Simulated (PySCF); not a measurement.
# AsBr⁻ at other levels of theory

Starting from one script, swap the method and compare what comes out for AsBr⁻.

Computed with PySCF 2.14.0. Level: each script names its method and basis.

2 further runs of the same task are left out: 2 that didn't finish.

## (1) Starting geometry

AsBr⁻: 2 atoms, charge -1, spin multiplicity 2.

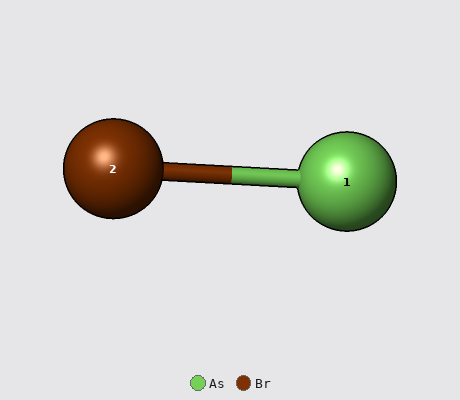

Start geometry, drawn with arsenic green, bromine brown; atoms are numbered from 1 in the order of the file.

## (2) The run that the others are compared with

input.py reads:

```python
from pyscf import gto, scf, mp

mol = gto.M(
    atom='As 0 0 0; Br 0 0 2.51',
    basis='cc-pvdz-dk',
    charge=-1,
    spin=1,
    verbose=4,
)
mf = scf.UHF(mol)
mf = mf.sfx2c1e()
mf.kernel()
mp.MP2(mf, frozen=18).kernel()
mf.dip_moment()
print('orbital energies (hartree):', [e[max(0, n-3):n+3].round(4) for e, n in zip(mf.mo_energy, mol.nelec)])
```

Started as:

```console
$ OMP_NUM_THREADS=1 python input.py
```

Log:

```text
PySCF version 2.14.0

[INPUT] verbose = 4
[INPUT] num. atoms = 2
[INPUT] num. electrons = 69
[INPUT] charge = -1
[INPUT] spin (= nelec alpha-beta = 2S) = 1
[INPUT] symmetry False subgroup None
[INPUT] Mole.unit = angstrom
[INPUT] Symbol           X                Y                Z      unit          X                Y                Z       unit  Magmom
[INPUT]  1 As     0.000000000000   0.000000000000   0.000000000000 AA    0.000000000000   0.000000000000   0.000000000000 Bohr   0.0
[INPUT]  2 Br     0.000000000000   0.000000000000   2.510000000000 AA    0.000000000000   0.000000000000   4.743212572658 Bohr   0.0

nuclear repulsion = 243.505848052829
number of shells = 12
number of NR pGTOs = 154
number of NR cGTOs = 54
basis = cc-pvdz-dk
ecp = {}

******** <class 'pyscf.x2c.sfx2c1e.sfX2C1eUHF'> ********
method = sfX2C1eUHF
initial guess = minao
damping factor = 0
level_shift factor = 0
DIIS = <class 'pyscf.scf.diis.CDIIS'>
diis_start_cycle = 1
diis_space = 8
diis_damp = 0
SCF conv_tol = 1e-09
SCF conv_tol_grad = None
SCF max_cycles = 50
direct_scf = True
direct_scf_tol = 1e-13
number electrons alpha = 35  beta = 34

******** <class 'pyscf.x2c.sfx2c1e.SpinFreeX2CHelper'> ********
approx = 1e
xuncontract = 1
Set gradient conv threshold to 3.16228e-05
init E= -4863.01892913319
[... the frontier-level lines of each cycle are left out ...]

cycle= 1 E= -4863.28072503125  delta_E= -0.262  |g|= 0.12  |ddm|= 0.956
cycle= 2 E= -4863.29284219846  delta_E= -0.0121  |g|= 0.0408  |ddm|= 0.219
cycle= 3 E= -4863.2941328107  delta_E= -0.00129  |g|= 0.0137  |ddm|= 0.0446
cycle= 4 E= -4863.29441291767  delta_E= -0.00028  |g|= 0.00368  |ddm|= 0.0258
cycle= 5 E= -4863.29443891018  delta_E= -2.6e-05  |g|= 0.00165  |ddm|= 0.00679
cycle= 6 E= -4863.29444496127  delta_E= -6.05e-06  |g|= 0.000747  |ddm|= 0.00347
cycle= 7 E= -4863.29444649854  delta_E= -1.54e-06  |g|= 0.000235  |ddm|= 0.00208
cycle= 8 E= -4863.2944466486  delta_E= -1.5e-07  |g|= 0.000104  |ddm|= 0.000598
cycle= 9 E= -4863.29444668278  delta_E= -3.42e-08  |g|= 5.01e-05  |ddm|= 0.000307
cycle= 10 E= -4863.29444669438  delta_E= -1.16e-08  |g|= 2.76e-05  |ddm|= 0.000202
cycle= 11 E= -4863.29444669924  delta_E= -4.86e-09  |g|= 1.06e-05  |ddm|= 0.000176
cycle= 12 E= -4863.29444669991  delta_E= -6.71e-10  |g|= 3.07e-06  |ddm|= 7.48e-05
Extra cycle  E= -4863.29444669993  delta_E= -2.09e-11  |g|= 1.87e-06  |ddm|= 5.39e-06
converged SCF energy = -4863.29444669993  <S^2> = 0.7585689  2S+1 = 2.0085506

******** <class 'pyscf.mp.ump2.UMP2'> ********
nocc = (np.int64(17), np.int64(16)), nmo = (36, 36)
frozen orbitals 18
E(UMP2) = -4863.51934863704  E_corr = -0.224901937110571
E(SCS-UMP2) = -4863.50814028177  E_corr = -0.213693581835848
E_corr(same-spin) = -0.0648331646501967
E_corr(oppo-spin) = -0.160068772460375
Dipole moment(X, Y, Z, Debye):  0.00000,  0.00000, -5.86628
orbital energies (hartree): [array([-0.2053, -0.1081, -0.0592,  0.2721,  0.6655,  0.7237]), array([-0.202 , -0.1965, -0.0425,  0.261 ,  0.2891,  0.6869])]
```

It took 1.7 s on 1 thread of Arm Neoverse V1, shared host; peak memory 0.13 GiB.

In short: E(SCF) = -4863.294447 Eh, 12 cycles, E(MP2) − E(SCF) = -0.22490 Eh, ⟨S²⟩ = 0.759.

The bond length is a typed value, not an optimised one. The dipole of an ion depends on the origin.

## (3) Bp86 (UKS)

Run 1 changes functional: none (Hartree–Fock) → bp86; SCF type: UHF → UKS; step after the SCF: mp2 → analyze.

input.py reads:

```python
from pyscf import gto, dft

mol = gto.M(
    atom='As 0 0 0; Br 0 0 2.51',
    basis='cc-pvdz-dk',
    charge=-1,
    spin=1,
    verbose=4,
)
mf = dft.UKS(mol, xc='bp86')
mf = mf.sfx2c1e()
mf.kernel()
mf.analyze()
print('orbital energies (hartree):', [e[max(0, n-3):n+3].round(4) for e, n in zip(mf.mo_energy, mol.nelec)])
```

Started as:

```console
$ OMP_NUM_THREADS=1 python input.py
```

Log:

```text
[... 20 set-up lines left out, the same as in an earlier log ...]
******** <class 'pyscf.x2c.sfx2c1e.sfX2C1eUKS'> ********
method = sfX2C1eUKS
[... 13 set-up lines left out, the same as in an earlier log ...]
XC library pyscf.dft.libxc version 7.0.0
    S. Lehtola, C. Steigemann, M. J.T. Oliveira, and M. A.L. Marques.,  SoftwareX 7, 1–5 (2018)
XC functionals = bp86
    A. D. Becke.,  Phys. Rev. A 38, 3098 (1988)
    J. P. Perdew.,  Phys. Rev. B 33, 8822 (1986)
radial grids:
    Treutler-Ahlrichs [JCP 102, 346 (1995); DOI:10.1063/1.469408] (M4) radial grids
[... 1 set-up line left out, the same as in an earlier log ...]
becke partition: Becke, JCP 88, 2547 (1988); DOI:10.1063/1.454033
pruning grids: <function nwchem_prune>
grids dens level: 3
symmetrized grids: False
atomic radii adjust function: <function treutler_atomic_radii_adjust>
small_rho_cutoff = 0
[... 5 set-up lines left out, the same as in an earlier log ...]
tot grids = 40848
init E= -4867.46231052429
[... the frontier-level lines of each cycle are left out ...]

cycle= 1 E= -4867.50819346944  delta_E= -0.0459  |g|= 0.168  |ddm|= 0.98

cycle= 2 E= -4867.51743467708  delta_E= -0.00924  |g|= 0.158  |ddm|= 0.571
cycle= 3 E= -4867.53350756561  delta_E= -0.0161  |g|= 0.0232  |ddm|= 0.234
cycle= 4 E= -4867.53377789413  delta_E= -0.00027  |g|= 0.00907  |ddm|= 0.0281
cycle= 5 E= -4867.53382727117  delta_E= -4.94e-05  |g|= 0.00203  |ddm|= 0.00938
cycle= 6 E= -4867.53382907824  delta_E= -1.81e-06  |g|= 0.00147  |ddm|= 0.00449
cycle= 7 E= -4867.53383094685  delta_E= -1.87e-06  |g|= 9.92e-05  |ddm|= 0.00179
cycle= 8 E= -4867.53383095647  delta_E= -9.63e-09  |g|= 1.37e-05  |ddm|= 0.000151
cycle= 9 E= -4867.53383095666  delta_E= -1.83e-10  |g|= 5.69e-06  |ddm|= 2.38e-05
Extra cycle  E= -4867.53383095663  delta_E= 2.36e-11  |g|= 7.56e-06  |ddm|= 1.71e-05
converged SCF energy = -4867.53383095663  <S^2> = 0.75174705  2S+1 = 2.0017463
**** SCF Summaries ****
Total Energy =                       -4867.533830956633210
Nuclear Repulsion Energy =             243.505848052828725
One-electron Energy =                -7271.260503054822038
Two-electron Energy =                 2160.220824045360132
Two-electron Coulomb Energy =         2338.421849589042722
DFT Exchange-Correlation Energy =     -178.201025543682704
**** MO energy ****
                             alpha | beta                alpha | beta
MO #1   energy= -488.749680396803  | -488.749586993132  occ= 1 | 1
MO #2   energy= -430.113181167294  | -430.112080646854  occ= 1 | 1
MO #3   energy= -63.4242775621987  | -63.4242145248108  occ= 1 | 1
MO #4   energy= -55.9292175265442  | -55.9292401077794  occ= 1 | 1
MO #5   energy= -55.9272465765292  | -55.9269780990089  occ= 1 | 1
MO #6   energy= -55.9266497238695  | -55.9266058721576  occ= 1 | 1
MO #7   energy= -54.3876018795464  | -54.387043075694   occ= 1 | 1
MO #8   energy= -47.6770593348155  | -47.6765910537399  occ= 1 | 1
MO #9   energy= -47.676107336086   | -47.6739910008267  occ= 1 | 1
MO #10  energy= -47.6719552713045  | -47.6715021692003  occ= 1 | 1
MO #11  energy= -8.48543599489685  | -8.4852993094681   occ= 1 | 1
MO #12  energy= -6.72449664484273  | -6.72295156061261  occ= 1 | 1
MO #13  energy= -6.12200024126989  | -6.12203205204673  occ= 1 | 1
MO #14  energy= -6.11465517842917  | -6.11424168111449  occ= 1 | 1
MO #15  energy= -6.11284576790943  | -6.11277256335249  occ= 1 | 1
MO #16  energy= -4.65457096730386  | -4.65376624855721  occ= 1 | 1
MO #17  energy= -4.6494156433342   | -4.64571519798853  occ= 1 | 1
MO #18  energy= -4.63544966301876  | -4.63470955098856  occ= 1 | 1
MO #19  energy= -2.19788151801174  | -2.19783644376629  occ= 1 | 1
MO #20  energy= -2.19633505665385  | -2.19606492180386  occ= 1 | 1
MO #21  energy= -2.19493920841106  | -2.19499131207894  occ= 1 | 1
MO #22  energy= -2.18952997253566  | -2.18917097067986  occ= 1 | 1
MO #23  energy= -2.18945822772407  | -2.18912889789504  occ= 1 | 1
MO #24  energy= -1.23697675735004  | -1.23382657537586  occ= 1 | 1
MO #25  energy= -1.23660214754999  | -1.23261420363233  occ= 1 | 1
MO #26  energy= -1.2252797929252   | -1.22469618144904  occ= 1 | 1
MO #27  energy= -1.22168208311097  | -1.21792575494137  occ= 1 | 1
MO #28  energy= -1.21894183112751  | -1.21645659078176  occ= 1 | 1
MO #29  energy= -0.500832934375242 | -0.49932500243757  occ= 1 | 1
MO #30  energy= -0.2890852240165   | -0.267124684215099 occ= 1 | 1
MO #31  energy= -0.0839418893113961 | -0.0788542173498137 occ= 1 | 1
MO #32  energy= -0.0576032757082336 | -0.0518097657716843 occ= 1 | 1
MO #33  energy= -0.0499179908663676 | -0.0490661835922395 occ= 1 | 1
MO #34  energy= 0.0385720132861289 | 0.0822129770496003 occ= 1 | 1
MO #35  energy= 0.0725761998400214 | 0.0862707957854902 occ= 1 | 0
MO #36  energy= 0.116989607525172  | 0.127721493496801  occ= 0 | 0
MO #37  energy= 0.467238168670122  | 0.485048994939422  occ= 0 | 0
MO #38  energy= 0.511839570089395  | 0.52125523236799   occ= 0 | 0
MO #39  energy= 0.557513122276304  | 0.588660378752268  occ= 0 | 0
MO #40  energy= 0.578900732714223  | 0.588960885358529  occ= 0 | 0
MO #41  energy= 0.583275936322634  | 0.589418677912786  occ= 0 | 0
MO #42  energy= 0.58392745975491   | 0.605250906884693  occ= 0 | 0
MO #43  energy= 0.600467653856099  | 0.607523736930307  occ= 0 | 0
MO #44  energy= 0.660239664817697  | 0.69117538970861   occ= 0 | 0
MO #45  energy= 0.661680235327763  | 0.691344971102964  occ= 0 | 0
MO #46  energy= 0.689286043946011  | 0.693784839769096  occ= 0 | 0
MO #47  energy= 0.693716355182219  | 0.696434210559872  occ= 0 | 0
MO #48  energy= 0.709360709778194  | 0.713874818053197  occ= 0 | 0
MO #49  energy= 0.750057143681934  | 0.755365995951066  occ= 0 | 0
MO #50  energy= 0.750213958029118  | 0.75637082730387   occ= 0 | 0
MO #51  energy= 0.805608682079166  | 0.811996830659887  occ= 0 | 0
MO #52  energy= 0.865715304691116  | 0.883131772201168  occ= 0 | 0
MO #53  energy= 0.880292254108589  | 0.883398691825108  occ= 0 | 0
MO #54  energy= 1.20286830448682   | 1.21027309470261   occ= 0 | 0

To work with the spin densities directly, `use mulliken_meta_spin()` only printing them here.

 ** Mulliken spin pop alpha/beta on meta-lowdin orthogonal AOs **
 ** Mulliken Spin Density (per AO)  **
spin_pop of  0 As 1s        0.00000
spin_pop of  0 As 2s       -0.00000
spin_pop of  0 As 3s        0.00000
spin_pop of  0 As 4s        0.00114
spin_pop of  0 As 5s       -0.00006
spin_pop of  0 As 2px       0.00000
spin_pop of  0 As 2py       0.00000
spin_pop of  0 As 2pz       0.00000
spin_pop of  0 As 3px       0.00000
spin_pop of  0 As 3py       0.00002
spin_pop of  0 As 3pz      -0.00000
spin_pop of  0 As 4px       0.20496
spin_pop of  0 As 4py       0.73871
spin_pop of  0 As 4pz       0.01963
spin_pop of  0 As 5px      -0.00002
spin_pop of  0 As 5py       0.00066
spin_pop of  0 As 5pz      -0.00006
spin_pop of  0 As 3dxy     -0.00010
spin_pop of  0 As 3dyz     -0.00009
spin_pop of  0 As 3dz^2    -0.00005
spin_pop of  0 As 3dxz     -0.00004
spin_pop of  0 As 3dx2-y2   -0.00010
spin_pop of  0 As 4dxy      0.00056
spin_pop of  0 As 4dyz      0.00022
spin_pop of  0 As 4dz^2    -0.00023
spin_pop of  0 As 4dxz      0.00009
spin_pop of  0 As 4dx2-y2    0.00031
spin_pop of  1 Br 1s       -0.00000
spin_pop of  1 Br 2s       -0.00000
spin_pop of  1 Br 3s       -0.00000
spin_pop of  1 Br 4s        0.00017
spin_pop of  1 Br 5s        0.00007
spin_pop of  1 Br 2px       0.00000
spin_pop of  1 Br 2py       0.00000
spin_pop of  1 Br 2pz      -0.00000
spin_pop of  1 Br 3px       0.00000
spin_pop of  1 Br 3py       0.00000
spin_pop of  1 Br 3pz      -0.00000
spin_pop of  1 Br 4px       0.01181
spin_pop of  1 Br 4py       0.04264
spin_pop of  1 Br 4pz      -0.02124
spin_pop of  1 Br 5px       0.00006
spin_pop of  1 Br 5py       0.00017
spin_pop of  1 Br 5pz       0.00005
spin_pop of  1 Br 3dxy     -0.00000
spin_pop of  1 Br 3dyz     -0.00000
spin_pop of  1 Br 3dz^2    -0.00000
spin_pop of  1 Br 3dxz      0.00000
spin_pop of  1 Br 3dx2-y2   -0.00000
spin_pop of  1 Br 4dxy      0.00001
spin_pop of  1 Br 4dyz      0.00073
spin_pop of  1 Br 4dz^2    -0.00010
spin_pop of  1 Br 4dxz      0.00009
spin_pop of  1 Br 4dx2-y2    0.00000
 ** Mulliken Spin Density (per atom)  **
spin density of  0 As =      0.96556
spin density of  1 Br =      0.03444
 ** Mulliken pop alpha/beta on meta-lowdin orthogonal AOs **
 ** Mulliken pop       alpha | beta **
pop of  0 As 1s        1.00000 | 1.00000
pop of  0 As 2s        1.00000 | 1.00000
pop of  0 As 3s        0.99993 | 0.99992
pop of  0 As 4s        0.98262 | 0.98148
pop of  0 As 5s        0.00121 | 0.00127
pop of  0 As 2px       1.00000 | 1.00000
pop of  0 As 2py       1.00000 | 1.00000
pop of  0 As 2pz       1.00000 | 1.00000
pop of  0 As 3px       0.99999 | 0.99999
pop of  0 As 3py       0.99999 | 0.99997
pop of  0 As 3pz       0.99996 | 0.99997
pop of  0 As 4px       0.99653 | 0.79157
pop of  0 As 4py       0.99749 | 0.25878
pop of  0 As 4pz       0.29329 | 0.27366
pop of  0 As 5px       0.00201 | 0.00203
pop of  0 As 5py       0.00123 | 0.00057
pop of  0 As 5pz       0.00181 | 0.00187
pop of  0 As 3dxy      0.99969 | 0.99979
pop of  0 As 3dyz      0.99964 | 0.99973
pop of  0 As 3dz^2     0.99965 | 0.99970
pop of  0 As 3dxz      0.99969 | 0.99972
pop of  0 As 3dx2-y2    0.99969 | 0.99978
pop of  0 As 4dxy      0.00078 | 0.00022
pop of  0 As 4dyz      0.00111 | 0.00088
pop of  0 As 4dz^2     0.00190 | 0.00213
pop of  0 As 4dxz      0.00099 | 0.00089
pop of  0 As 4dx2-y2    0.00053 | 0.00022
pop of  1 Br 1s        1.00000 | 1.00000
pop of  1 Br 2s        1.00000 | 1.00000
pop of  1 Br 3s        0.99967 | 0.99968
pop of  1 Br 4s        0.98054 | 0.98037
pop of  1 Br 5s        0.00086 | 0.00079
pop of  1 Br 2px       1.00000 | 1.00000
pop of  1 Br 2py       1.00000 | 1.00000
pop of  1 Br 2pz       1.00000 | 1.00000
pop of  1 Br 3px       0.99998 | 0.99998
pop of  1 Br 3py       0.99998 | 0.99997
pop of  1 Br 3pz       0.99995 | 0.99995
pop of  1 Br 4px       0.99874 | 0.98694
pop of  1 Br 4py       0.99866 | 0.95602
pop of  1 Br 4pz       0.73645 | 0.75769
pop of  1 Br 5px       0.00064 | 0.00059
pop of  1 Br 5py       0.00070 | 0.00053
pop of  1 Br 5pz       0.00031 | 0.00026
pop of  1 Br 3dxy      0.99988 | 0.99988
pop of  1 Br 3dyz      0.99986 | 0.99986
pop of  1 Br 3dz^2     0.99986 | 0.99986
pop of  1 Br 3dxz      0.99987 | 0.99987
pop of  1 Br 3dx2-y2    0.99988 | 0.99988
pop of  1 Br 4dxy      0.00013 | 0.00012
pop of  1 Br 4dyz      0.00135 | 0.00062
pop of  1 Br 4dz^2     0.00130 | 0.00140
pop of  1 Br 4dxz      0.00157 | 0.00148
pop of  1 Br 4dx2-y2    0.00013 | 0.00012
In total            35.00000 | 34.00000
 ** Mulliken atomic charges   ( Nelec_alpha | Nelec_beta ) **
charge of  0As =     -0.59386  (    17.27971     16.31415 )
charge of  1Br =     -0.40614  (    17.72029     17.68585 )
Dipole moment(X, Y, Z, Debye):  0.00000,  0.00000, -4.97035
orbital energies (hartree): [array([-0.0499,  0.0386,  0.0726,  0.117 ,  0.4672,  0.5118]), array([-0.0518, -0.0491,  0.0822,  0.0863,  0.1277,  0.485 ])]
```

Wall time 4.5 s (1 thread of Arm Neoverse V1, shared host); peak memory 0.21 GiB.

This run: E(SCF) = -4867.533831 Eh, 9 cycles, ⟨S²⟩ = 0.752.

## (4) SCF alone

Run 2 changes step after the SCF: mp2 → none.

input.py: that of step 2 with these lines changed.

```diff
@@ -1,2 +1,2 @@
-from pyscf import gto, scf, mp
+from pyscf import gto, scf
 
@@ -12,3 +12,2 @@
 mf.kernel()
-mp.MP2(mf, frozen=18).kernel()
 mf.dip_moment()
```

Started as:

```console
$ OMP_NUM_THREADS=1 python input.py
```

Log:

```text
[... 40 set-up lines left out, the same as in an earlier log ...]
init E= -4863.01892913319
[... the frontier-level lines of each cycle are left out ...]

cycle= 1 E= -4863.28072503125  delta_E= -0.262  |g|= 0.12  |ddm|= 0.956
cycle= 2 E= -4863.29284219846  delta_E= -0.0121  |g|= 0.0408  |ddm|= 0.219
cycle= 3 E= -4863.2941328107  delta_E= -0.00129  |g|= 0.0137  |ddm|= 0.0446
cycle= 4 E= -4863.29441291767  delta_E= -0.00028  |g|= 0.00368  |ddm|= 0.0258
cycle= 5 E= -4863.29443891018  delta_E= -2.6e-05  |g|= 0.00165  |ddm|= 0.00679
cycle= 6 E= -4863.29444496127  delta_E= -6.05e-06  |g|= 0.000747  |ddm|= 0.00347
cycle= 7 E= -4863.29444649854  delta_E= -1.54e-06  |g|= 0.000235  |ddm|= 0.00208
cycle= 8 E= -4863.2944466486  delta_E= -1.5e-07  |g|= 0.000104  |ddm|= 0.000598
cycle= 9 E= -4863.29444668278  delta_E= -3.42e-08  |g|= 5.01e-05  |ddm|= 0.000307
cycle= 10 E= -4863.29444669438  delta_E= -1.16e-08  |g|= 2.76e-05  |ddm|= 0.000202
cycle= 11 E= -4863.29444669924  delta_E= -4.86e-09  |g|= 1.06e-05  |ddm|= 0.000176
cycle= 12 E= -4863.29444669991  delta_E= -6.71e-10  |g|= 3.07e-06  |ddm|= 7.48e-05
Extra cycle  E= -4863.29444669993  delta_E= -2.09e-11  |g|= 1.87e-06  |ddm|= 5.39e-06
converged SCF energy = -4863.29444669993  <S^2> = 0.7585689  2S+1 = 2.0085506
Dipole moment(X, Y, Z, Debye):  0.00000,  0.00000, -5.86628
orbital energies (hartree): [array([-0.2053, -0.1081, -0.0592,  0.2721,  0.6655,  0.7237]), array([-0.202 , -0.1965, -0.0425,  0.261 ,  0.2891,  0.6869])]
```

Wall time 1.4 s (1 thread of Arm Neoverse V1, shared host).

Outcome: E(SCF) = -4863.294447 Eh (no change), 12 cycles, ⟨S²⟩ = 0.759.

## (5) Frozen orbitals none

Run 3 changes frozen orbitals: 18 → none.

input.py: that of step 2 with these lines changed.

```diff
@@ -12,3 +12,3 @@
 mf.kernel()
-mp.MP2(mf, frozen=18).kernel()
+mp.MP2(mf).kernel()
 mf.dip_moment()
```

Started as:

```console
$ OMP_NUM_THREADS=1 python input.py
```

Log:

```text
[... 40 set-up lines left out, the same as in an earlier log ...]
init E= -4863.01892913319
[... the frontier-level lines of each cycle are left out ...]

cycle= 1 E= -4863.28072503125  delta_E= -0.262  |g|= 0.12  |ddm|= 0.956
cycle= 2 E= -4863.29284219846  delta_E= -0.0121  |g|= 0.0408  |ddm|= 0.219
cycle= 3 E= -4863.2941328107  delta_E= -0.00129  |g|= 0.0137  |ddm|= 0.0446
cycle= 4 E= -4863.29441291767  delta_E= -0.00028  |g|= 0.00368  |ddm|= 0.0258
cycle= 5 E= -4863.29443891018  delta_E= -2.6e-05  |g|= 0.00165  |ddm|= 0.00679
cycle= 6 E= -4863.29444496127  delta_E= -6.05e-06  |g|= 0.000747  |ddm|= 0.00347
cycle= 7 E= -4863.29444649854  delta_E= -1.54e-06  |g|= 0.000235  |ddm|= 0.00208
cycle= 8 E= -4863.2944466486  delta_E= -1.5e-07  |g|= 0.000104  |ddm|= 0.000598
cycle= 9 E= -4863.29444668278  delta_E= -3.42e-08  |g|= 5.01e-05  |ddm|= 0.000307
cycle= 10 E= -4863.29444669438  delta_E= -1.16e-08  |g|= 2.76e-05  |ddm|= 0.000202
cycle= 11 E= -4863.29444669924  delta_E= -4.86e-09  |g|= 1.06e-05  |ddm|= 0.000176
cycle= 12 E= -4863.29444669991  delta_E= -6.71e-10  |g|= 3.07e-06  |ddm|= 7.48e-05
Extra cycle  E= -4863.29444669993  delta_E= -2.09e-11  |g|= 1.87e-06  |ddm|= 5.39e-06
converged SCF energy = -4863.29444669993  <S^2> = 0.7585689  2S+1 = 2.0085506

******** <class 'pyscf.mp.ump2.UMP2'> ********
nocc = (np.int64(35), np.int64(34)), nmo = (54, 54)
E(UMP2) = -4863.53700442916  E_corr = -0.242557729226801
E(SCS-UMP2) = -4863.523736045  E_corr = -0.229289345071197
E_corr(same-spin) = -0.0712845346164973
E_corr(oppo-spin) = -0.171273194610304
Dipole moment(X, Y, Z, Debye):  0.00000,  0.00000, -5.86628
orbital energies (hartree): [array([-0.2053, -0.1081, -0.0592,  0.2721,  0.6655,  0.7237]), array([-0.202 , -0.1965, -0.0425,  0.261 ,  0.2891,  0.6869])]
```

Wall time 1.8 s (1 thread of Arm Neoverse V1, shared host).

Outcome: E(SCF) = -4863.294447 Eh (no change), 12 cycles, E(MP2) − E(SCF) = -0.24256 Eh, ⟨S²⟩ = 0.759.

(Continued in part 2 of 2.)
